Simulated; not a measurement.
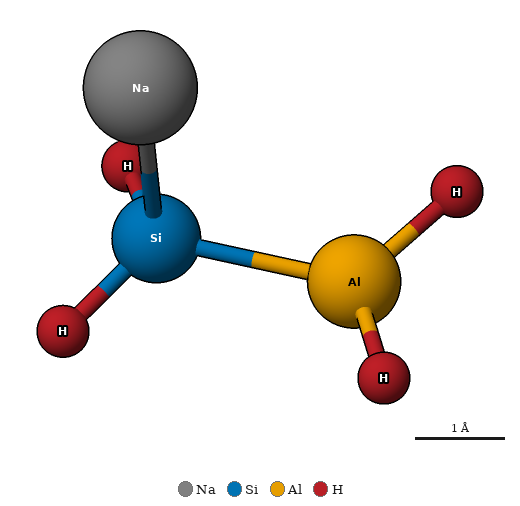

**Figure 1.** The structure as given in the input (ball-and-stick view, seen at a tilt). Sticks mark near contacts.

## Single-point calculation of AlNaSiH₄

- system: AlNaSiH₄
- method: RKS r2SCAN-D4/def2-TZVPP

The geometry comes from this level: PBE0-D4/def2-TZVP.

### Input
```yaml
crystal:
  periodic: [false, false, false]
  atoms:
    - {symbol: Na, position_ang: [-2.614983, -0.251893, 0.550255]}
    - {symbol: Si, position_ang: [-0.282045, -0.188951, -1.015298]}
    - {symbol: Al, position_ang: [1.005504, 0.263141, 0.892856]}
    - {symbol: H, position_ang: [-0.170121, -1.513729, -1.697944]}
    - {symbol: H, position_ang: [-0.474738, 0.865939, -2.056279]}
    - {symbol: H, position_ang: [1.439932, -0.929193, 1.865254]}
    - {symbol: H, position_ang: [1.096451, 1.754688, 1.461156]}
basis:
  gaussian: {orbitals: def2-TZVPP}
hamiltonian: {xc: r2scan, dispersion: d4}
```

Hardware: 2 threads of Arm Neoverse V2, 23 GiB of memory available, shared host.

Run as:
```bash
dft run in.yaml --threads 2 --pin off --events-out ev --progress --plain --max-ram 4352MiB
```

### Output
```
Functional definition: r2SCAN
  name "r2SCAN"
  cite "Furness, Kaplan, Ning, Perdew & Sun, J. Phys. Chem. Lett. 11, 8208 (2020) doi:10.1021/acs.jpclett.0c02405"
  cite "Furness, Kaplan, Ning, Perdew & Sun, J. Phys. Chem. Lett. 11, 9248 (2020) doi:10.1021/acs.jpclett.0c03077"
  parent r2scan
  parameter k0 = 0.174
  parameter k1 = 0.065
  parameter a1 = 4.9479
  exchange = r2scan_x(k0 = k0, k1 = k1, a1 = a1)
  correlation = r2scan_c
1070 factors; their error is unknown
mean field evaluation 1: about -18950.7814 eV, gradient 2.3e1 eV
mean field evaluation 2: about -18948.6395 eV, gradient 3.1e1 eV
mean field evaluation 4: about -18953.3122 eV, gradient 1.1e0 eV
mean field evaluation 8: about -18953.3194 eV, gradient 5.7e-2 eV
mean field evaluation 16: about -18953.2943 eV, gradient 1.8e-5 eV
mean field -18953.29433940 eV, -696.5207199685 hartree, gradient 1.8e-5 eV, S^2 0.000000; 0 other end points of the search recorded, 0 dependent functions left out
reference -18953.29435624 eV, -696.5207205873 hartree; 21, 21 occupied and 151, 151 virtual orbitals, 1070 factors
Total energy: -18953.32547546 eV, -696.5218641976 hartree
```

### Results in brief

```csv
quantity,value
outcome,converged
total energy,−18953.3255 eV
mean-field energy,−18953.2944 eV
dispersion energy,−0.0311 eV
SCF solution under orbital rotations,stable
wall time,4.3 s (CPU time 8.2 s)
peak memory,0.22 GiB
```
